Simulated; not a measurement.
# Sb: structure types compared, part 2 of 3

Which of 2 starting structures gives the lowest energy for Sb? Each is relaxed alike.

DFT r2SCAN, scalar-relativistic, plane waves, PAW. The steps go on from the part before.

## 6. Rough relaxation on the coarse mesh (candidate B)

input.yaml

```yaml
crystal:
  lattice:
    - [0.0, 2.5049848768, 2.5049848768]
    - [2.5049848768, 0.0, 2.5049848768]
    - [2.5049848768, 2.5049848768, 0.0]
  atoms:
    - { symbol: Sb, position: [0.0, 0.0, 0.0] }
basis:
  ecutwfc: 500
kpoints:
  mp_grid: { grid: [6, 6, 6] }
hamiltonian:
  xc: r2scan
scf:
  occupations: { method: gaussian, width: 0.1 }
  lower_state_search: "off"
output:
  forces: true
  stress: true
  eigenvalues: true
relax:
  adjacent_minimum: "off"
  f_tol: 0.04
  max_steps: 70
  cell: { stress_tol: 0.4 }
```

The program printed:

```text
Warning: RAYON_NUM_THREADS=1 ignored (pool sized by the plan → 1); use --threads N
Engine: dft, x86_64-unknown-linux-gnu
Pseudopotentials: kind: paw
Pseudopotential: Sb, paw, valence charge 15, recommended cutoff 500 eV (meta_gga), Sb.paw
Functional definition: r2SCAN
  parameter k0 = 0.174
  parameter k1 = 0.065
  parameter a1 = 4.9479
  exchange = r2scan_x(k0 = k0, k1 = k1, a1 = a1)
  correlation = r2scan_c
Crystal: 1 atoms, lattice volume = 31.437 Å³
Basis set: ecut = 500 eV, 821 PW (Γ), exchange–correlation on 108×108×108 points (64 copies of the dense FFT grid, shifted against one another)
Bands: 12, of which v1, the nominal top of the filled ones, is band 8 counted from 1 (7 counted from 0)
Symmetry: 48 space group operations
Space group: Fm-3m (ITA 225), of the structure as read, at distance tolerance 3.2e-5 Å
k-points: 16 of 216
Non-local potential: Sb, projectors of the file, l = 0: 2, l = 1: 2, l = 2: 2, l = 3: 2
PAW form: soft (Blöchl's): semilocal exchange-correlation on the pseudo side does not see the compensation charge
PAW frozen core: Sb, regenerated for the run's functional (the file was generated under x = pbe(κ = 0.804, μ = 0.2195149727645171), c = pbe(β = 0.06672455060314922))
PAW one-centre angular grid: Sb, 590 points (default); XC on 160 Gauss nodes
Initial density: superposition of atomic densities (neutral atoms: chi_scale 0, normalization atom), corrected by the library's trained network
Initial wavefunctions: pseudopotential atomic-orbital guess
Functional: x = r2scan, c = r2scan; τ floored in thin density (d = 2e-4 eV/Å³)
SCF iter   1: F=-6498.592906 eV  HF=-6498.590452 eV  |F-HF|=2.45e-3  |Δ(HF+E_count)|=         —  Δρ=3.80e-3  dr2=1.52e-3  dr2_τ=2.93e-4  ethr=1.77e-3  ⟨swp⟩=5.0  Hψ=1186  notcnv=0
preconditioner: auto → none  [metal: Δε(μ)=0.108 eV  Ē_g=12.299 eV  σ=0.100 eV  W_gap=0.47  n_scr=8 (ndim 8)  ℏωp=14.8 eV  f_vac=0.000  D(μ)=1.69/eV (n_scr^D=14)  sad-step TF]
SCF iter   2: F=-6498.592726 eV  HF=-6498.592430 eV  |F-HF|=2.96e-4  |Δ(HF+E_count)|=   1.98e-3  Δρ=2.12e-3  dr2=5.06e-4  dr2_τ=1.23e-5  ethr=1.01e-5  ⟨swp⟩=2.8  Hψ=516  notcnv=0  defer=2
SCF iter   3: F=-6498.592776 eV  HF=-6498.592777 eV  |F-HF|=6.30e-7  |Δ(HF+E_count)|=   3.47e-4  Δρ=3.57e-4  dr2=2.40e-5  dr2_τ=1.91e-6  ethr=3.37e-6  ⟨swp⟩=2.0  Hψ=282  notcnv=0  defer=2
SCF iter   4: F=-6498.592785 eV  HF=-6498.592783 eV  |F-HF|=2.22e-6  |Δ(HF+E_count)|=   6.02e-6  Δρ=6.48e-5  dr2=7.33e-7  dr2_τ=1.43e-8  ethr=1.60e-7  ⟨swp⟩=2.0  Hψ=298  notcnv=0  defer=2
iter 5 did not close the SCF: its close was put off for the readings that it lacked (scf_convergence_deferred on its scf_iter line)
SCF iter   5: F=-6498.592785 eV  HF=-6498.592785 eV  |F-HF|=8.25e-8  |Δ(HF+E_count)|=   2.56e-6  Δρ=1.24e-5  dr2=5.80e-8  dr2_τ=1.38e-9  ethr=4.89e-9  ⟨swp⟩=2.0  Hψ=220  notcnv=0  defer=2
SCF iter   6: F=-6498.592785 eV  HF=-6498.592785 eV  |F-HF|=2.69e-9  |Δ(HF+E_count)|=   9.96e-8  Δρ=2.57e-6  dr2=1.81e-9  dr2_τ=7.26e-11  ethr=3.87e-10  ⟨swp⟩=5.3  Hψ=943  notcnv=0
SCF 1 converged in 6 iterations: F = -6498.592785 eV  dr2 = 1.81e-9
relax step   1: F+E_penalty+E_count = -6498.59278542 eV  Δ(F+E_penalty+E_count) = +0.000e0 eV  max|allowed force component| = 0.000e0 eV/Å  Δτ_max = 0.0000 Å  P = -6.273 GPa  Ω = 31.437 Å³  (6 SCF iters, dr2 threshold 1.00e-7 eV, accepted)
Crystal: 1 atoms, lattice volume = 27.105 Å³
Basis set: ecut = 500 eV, 701 PW (Γ), exchange–correlation on 108×108×108 points (64 copies of the dense FFT grid, shifted against one another)
Initial density: handed on by an earlier stage of this run
Initial wavefunctions: those handed on with the density
iter 1 solved again at ethr=2.35e-6 eV; its pass at ethr=3.10e-3 eV (dr2=3.53e-4 eV) is discarded
SCF iter   1: F=-6498.679960 eV  HF=-6498.597685 eV  |F-HF|=8.23e-2  |Δ(HF+E_count)|=         —  Δρ=1.13e-3  dr2=3.19e-4  dr2_τ=5.73e-2  ethr=2.35e-6  ⟨swp⟩=2.1  Hψ=1991  notcnv=0
preconditioner: auto → none  [insulator: Δε(μ)=0.305 eV  Ē_g=13.427 eV  σ=0.100 eV  W_gap=0.56  n_scr=8 (ndim 8)  ℏωp=15.9 eV  f_vac=0.000  D(μ)=2.09/eV (n_scr^D=26)  ε∞_Penn≈2.4]
SCF iter   2: F=-6498.684750 eV  HF=-6498.684521 eV  |F-HF|=2.29e-4  |Δ(HF+E_count)|=   8.68e-2  Δρ=7.94e-4  dr2=1.25e-4  dr2_τ=6.92e-6  ethr=2.13e-6  ⟨swp⟩=3.1  Hψ=508  notcnv=0
SCF iter   3: F=-6498.684816 eV  HF=-6498.684709 eV  |F-HF|=1.07e-4  |Δ(HF+E_count)|=   1.88e-4  Δρ=6.02e-4  dr2=5.37e-5  dr2_τ=1.43e-6  ethr=8.31e-7  ⟨swp⟩=2.9  Hψ=365  notcnv=0
SCF iter   4: F=-6498.684844 eV  HF=-6498.684813 eV  |F-HF|=3.04e-5  |Δ(HF+E_count)|=   1.04e-4  Δρ=3.65e-4  dr2=1.55e-5  dr2_τ=4.33e-7  ethr=3.58e-7  ⟨swp⟩=3.0  Hψ=313  notcnv=0
SCF iter   5: F=-6498.684834 eV  HF=-6498.684796 eV  |F-HF|=3.78e-5  |Δ(HF+E_count)|=   1.69e-5  Δρ=3.34e-4  dr2=2.31e-5  dr2_τ=5.23e-7  ethr=1.03e-7  ⟨swp⟩=2.1  Hψ=312  notcnv=0
SCF iter   6: F=-6498.684840 eV  HF=-6498.684821 eV  |F-HF|=1.90e-5  |Δ(HF+E_count)|=   2.48e-5  Δρ=2.83e-4  dr2=1.58e-5  dr2_τ=2.98e-7  ethr=1.03e-7  ⟨swp⟩=2.0  Hψ=228  notcnv=0
SCF iter   7: F=-6498.684846 eV  HF=-6498.684841 eV  |F-HF|=5.77e-6  |Δ(HF+E_count)|=   1.94e-5  Δρ=1.57e-4  dr2=4.77e-6  dr2_τ=8.90e-8  ethr=1.03e-7  ⟨swp⟩=2.1  Hψ=235  notcnv=0
SCF iter   8: F=-6498.684849 eV  HF=-6498.684849 eV  |F-HF|=7.48e-8  |Δ(HF+E_count)|=   8.27e-6  Δρ=2.22e-5  dr2=1.00e-7  dr2_τ=1.98e-9  ethr=3.18e-8  ⟨swp⟩=2.8  Hψ=316  notcnv=0
SCF iter   9: F=-6498.684849 eV  HF=-6498.684849 eV  |F-HF|=6.10e-9  |Δ(HF+E_count)|=   1.12e-7  Δρ=2.77e-6  dr2=1.15e-9  dr2_τ=7.11e-11  ethr=6.67e-10  ⟨swp⟩=6.5  Hψ=961  notcnv=0
SCF 2 converged in 9 iterations: F = -6498.684849 eV  dr2 = 1.15e-9
relax step   2: F+E_penalty+E_count = -6498.68484899 eV  Δ(F+E_penalty+E_count) = -9.206e-2 eV  max|allowed force component| = 0.000e0 eV/Å  Δτ_max = 0.0000 Å  P = +0.290 GPa  Ω = 27.105 Å³  energy of the carried Pulay correction = +1.565e-4 eV  (9 SCF iters, dr2 threshold 1.00e-7 eV, accepted)
Basis set: ecut = 500 eV, 701 PW (Γ), exchange–correlation on 100×100×100 points (64 copies of the dense FFT grid, shifted against one another)
Initial wavefunctions: pseudopotential atomic-orbital guess (no wavefunctions were taken with the density)
iter 1 solved again at ethr=9.94e-8 eV; its pass at ethr=3.10e-3 eV (dr2=1.49e-5 eV) is discarded
SCF iter   1: F=-6498.684719 eV  HF=-6498.684718 eV  |F-HF|=1.08e-6  |Δ(HF+E_count)|=         —  Δρ=3.12e-5  dr2=2.11e-8  dr2_τ=5.94e-8  ethr=9.94e-8  ⟨swp⟩=3.2  Hψ=1773  notcnv=0
preconditioner: auto → none  [insulator: Δε(μ)=0.284 eV  Ē_g=13.307 eV  σ=0.100 eV  W_gap=0.60  n_scr=8 (ndim 8)  ℏωp=15.9 eV  f_vac=0.000  D(μ)=2.20/eV (n_scr^D=26)  ε∞_Penn≈2.4]
SCF iter   2: F=-6498.684718 eV  HF=-6498.684718 eV  |F-HF|=2.62e-7  |Δ(HF+E_count)|=   4.20e-7  Δρ=1.61e-5  dr2=5.90e-9  dr2_τ=7.31e-9  ethr=1.41e-10  ⟨swp⟩=2.0  Hψ=296  notcnv=0
SCF iter   3: F=-6498.684719 eV  HF=-6498.684719 eV  |F-HF|=1.58e-9  |Δ(HF+E_count)|=   2.81e-7  Δρ=1.57e-6  dr2=3.22e-10  dr2_τ=2.78e-11  ethr=4.27e-12  ⟨swp⟩=5.0  Hψ=1003  notcnv=0
SCF 3 converged in 3 iterations: F = -6498.684719 eV  dr2 = 3.22e-10
relax step   3: F+E_penalty+E_count = -6498.68471851 eV  Δ(F+E_penalty+E_count) = +1.305e-4 eV  max|allowed force component| = 0.000e0 eV/Å  Δτ_max = 0.0000 Å  P = +0.291 GPa  Ω = 27.105 Å³  stress off target by 2.91e-1 GPa  SCF on the basis re-selected at this cell (its energy is not comparable with the rows above)  (3 SCF iters)
basis re-selected at this cell: Δ(F+E_penalty+E_count) = +1.305e-4 eV, ΔP = +0.001 GPa vs the last step (what re-selecting the basis moved, of the pressure what is left beyond the Pulay correction that the steps carried, after the strain that the cell walked since its last selection, with what the two solves' SCF thresholds leave and, on support functions, any second-order correction that the steps lacked; it is no measure of the basis error at this ecutwfc). The dense FFT grid was sized anew with the basis: this SCF ran on 25×25×25 points, the steps before it on 27×27×27, so part of this shift can come from that change (see relax.cell in the input reference). This SCF's stress stands 2.91e-1 GPa from its target on what of the cell is left free (relax.cell.stress_tol is 4.00e-1 GPa) and its largest allowed force component is 0.00e0 eV/Å (relax.f_tol is 4.00e-2 eV/Å): within both
SCF converged after 3 iterations
Free energy (F): -6498.684719 eV
Harris-Foulkes:  -6498.684719 eV  (|F-HF|=1.58e-9)
Internal energy: -6498.673712 eV  (E = F + TS)
E sigma→0 (E₀):  -6498.679215 eV
Entropy (-TS):   -0.011007 eV (-11.007 meV/atom)
Fermi energy:    11.751641 eV
--- Per-component energies (eV) ---
  E_band       = -156.501038
  E_kinetic    = 205.578974
  E_local      = -1438.811062  (includes V_loc(G=0)·N_el)
  E_nonlocal   = 362.071291
  E_hartree    = 657.441284
  E_xc         = -127.116411
  E_vxc        = -102.745376  (∫ρ·V_xc dr)
  E_paw        = -4600.730281  (= ΣΔE_a)
  E_vpaw       = -504.565428  (= ΣTr[D̂ρ^β])
  E_aug_tail   = -0.000001  (compensation charges beyond the density's cutoff)
  E_vtau       = 7.087623  (kinetic-family band-sum trace: ∫τ·v_τ [+ j·A + Jᵃ·Aᵃ] dr)
  E_ewald      = -1557.613543
  E_core_change = 0.506037  (= ΣΔE_core)
  E_smearing   = -0.011007  (= −TS)
  E_closure    = 0.000000  (closes the sum)
  Σ components = -6498.684719   (vs F -6498.684719, Δ=0.00e0)
--- Forces (eV/Å), atoms counted from 1 ---
  atom   1  Sb    -0.00000000     0.00000000    -0.00000000
  max |Σ_I F_I| component: 6.98e-32 eV/Å
--- Stress (GPa, compression-positive) ---
        0.291258       0.000000       0.000000
        0.000000       0.291258       0.000000
        0.000000       0.000000       0.291258
  P = ⅓ Tr σ = 0.2913 GPa (2.913 kbar)
--- Band table (eV; the first three rows and the last of 16) ---
  k-point 0: bands = ["-18.6689", "-18.6689", "-18.6689", "-18.6281", "-18.6281", "-2.0105", "17.0986", "17.0986", "17.0986", "22.4286", "22.4398", "22.4398"]
  k-point 1: bands = ["-18.6662", "-18.6596", "-18.6596", "-18.6251", "-18.6251", "-1.4320", "13.2996", "16.4729", "16.4729", "20.7435", "23.3384", "23.3384"]
  k-point 2: bands = ["-18.6614", "-18.6600", "-18.6600", "-18.6001", "-18.6001", "0.2439", "8.3170", "15.6209", "15.6209", "20.3492", "22.1061", "22.1061"]
  k-point 15: bands = ["-18.6771", "-18.6608", "-18.6077", "-18.6022", "-18.5722", "3.9217", "7.1295", "9.4971", "10.3547", "19.6386", "20.1419", "26.4618"]
--- Relaxed structure (2 steps of the walk, 2 accepted, 1 SCFs on fresh bases) ---
  F+E_penalty+E_count = -6498.68471851 eV   max|allowed force component| = 0.000e0 eV/Å   (the final SCF, on the basis selected at the relaxed cell)
  cell:  # Å, volume = 27.1052 Å³
    - [-7.1335208460538254e-34, 2.3841901390101286, 2.3841901390101286]
    - [2.3841901390101286, 5.604909236185149e-34, 2.3841901390101286]
    - [2.3841901390101286, 2.3841901390101286, 3.5667604230269127e-34]
  atoms:
    - { symbol: Sb, position: [0.0, 0.0, 0.0] }
```

Wall time 5 s (1 thread of an x86-64 CPU, shared host); peak memory 0.5 GiB.

Step by step:

| step | energy from step 1 (eV/cell) | largest force component (eV/Å) | pressure (GPa) | volume (Å³) |
| --- | --- | --- | --- | --- |
| 1 | 0.0000 | 0.0000 | -6.27 | 31.44 |
| 2 | -0.0921 | 0.0000 | 0.29 | 27.11 |
| 3 | -0.0919 | 0.0000 | 0.29 | 27.11 |

Step 1 is the start. Step 3 repeats the geometry before it on a plane-wave basis chosen anew for that cell, so its energy need not be comparable with the rows above.

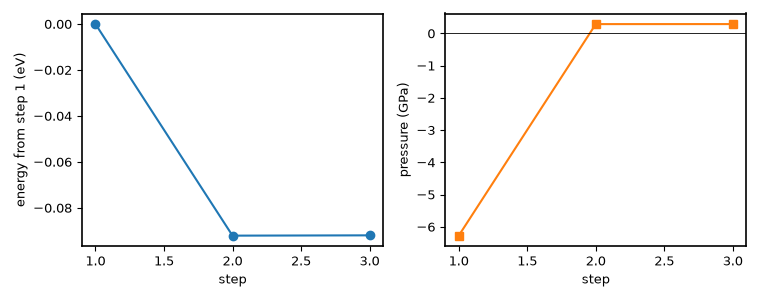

Energy and pressure along the relaxation.

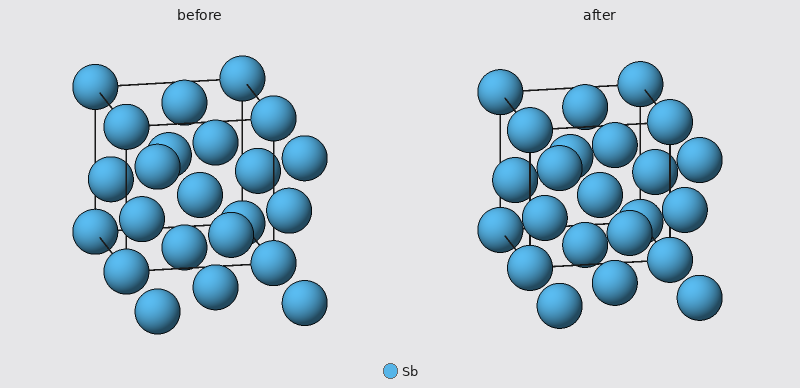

The structure before (left) and after (right) the relaxation, drawn at the same scale.

Lengths and angles in the start's conventional setting:

|  | before | after | change |
| --- | --- | --- | --- |
| a (Å) | 5.010 | 4.768 | -4.8 % |
| b (Å) | 5.010 | 4.768 | -4.8 % |
| c (Å) | 5.010 | 4.768 | -4.8 % |
| volume (Å³/atom) | 31.44 | 27.11 | -13.8 % |
| shortest distance (Å) | 3.543 | 3.372 | -4.8 % |
| space group (0.01 Å) | Fm-3m | Fm-3m | same |

Forces and stress were held to the start's 48 operations: a distortion of lower symmetry was not tested.

(Part 2 of 3 ends here.)
